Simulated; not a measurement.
# How the atoms sit in YbCu₄Ni

YbCu₄Ni, cubic, space group F4̄3m (No. 216); a = 6.855 Å. This is the relaxed structure, by PBEsol.

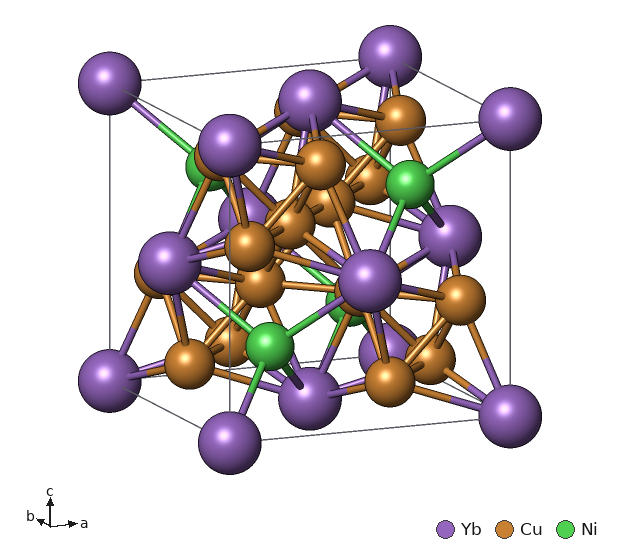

Thin lines mark the conventional cell.

Around each Yb lie twelve Cu and four Ni, twelve at 2.84 Å and four at 2.97 Å. Each Cu has six Cu and three Yb neighbours, six at 2.40–2.44 Å and three at 2.84 Å. Each Ni has four Yb neighbours, 2.97 Å away, at the corners of a regular tetrahedron.

The conventional cell holds 4 formula units in 322.1 Å³, which makes a density of 10.02 g/cm³.

Measured cost: 2.2 min on 8 threads of Arm Neoverse V2, shared host (cell relaxation, PBEsol, spin-orbit, YbCu4Ni, 6 atoms, k-mesh 8×8×8, cutoff 420 eV).
